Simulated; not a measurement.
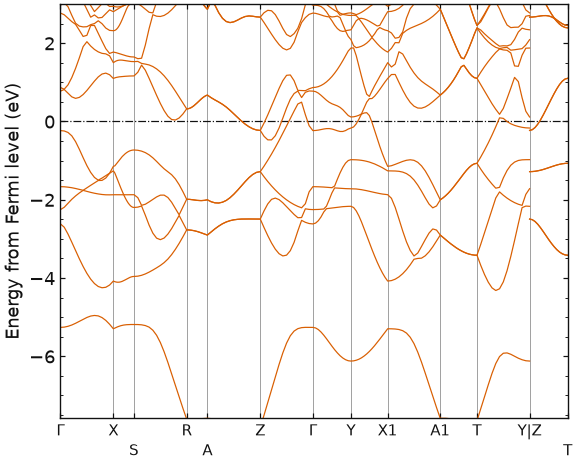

Band structure. Energies are counted from the Fermi level.

System: CaSi, space group Cmcm, 4 atoms in the primitive cell; a = 5.87 Å, b = 5.87 Å, c = 3.91 Å, α = 90.00°, β = 90.00°, γ = 133.93°.

PBEsol, built-in PAW, no spin polarisation, no spin-orbit coupling, 6×6×7 k mesh, 420 eV cutoff, Fermi-Dirac smearing of 0.05 eV.

Does this material conduct, going by its bands?

A metal: bands cross the Fermi level along this path.

Which levels at X lie nearest to the Fermi level?

At X the nearest levels lie 1.15 eV below and 1.10 eV above the Fermi level.

The PAW data sets were made with another functional. Bands are joined in order of energy, so crossings between the computed points show as kinks or gaps. In reduced coordinates of the cell that was run, X is (0.295, 0.295, 0), S is (0, 0.5, 0), R is (0, 0.5, 0.5), A is (0.295, 0.295, 0.5), Z is (0, 0, 0.5), Y is (−0.5, 0.5, 0), X1 is (−0.295, 0.705, 0), A1 is (−0.295, 0.705, 0.5) and T is (−0.5, 0.5, 0.5).

A run of the PBEsol band structure behind this (4 atoms in its input) took 16 s of wall time on one thread of Intel Xeon at 2.3 GHz, with a peak memory of 0.48 GiB. The host was shared, so the time is rough. The program was a development build.
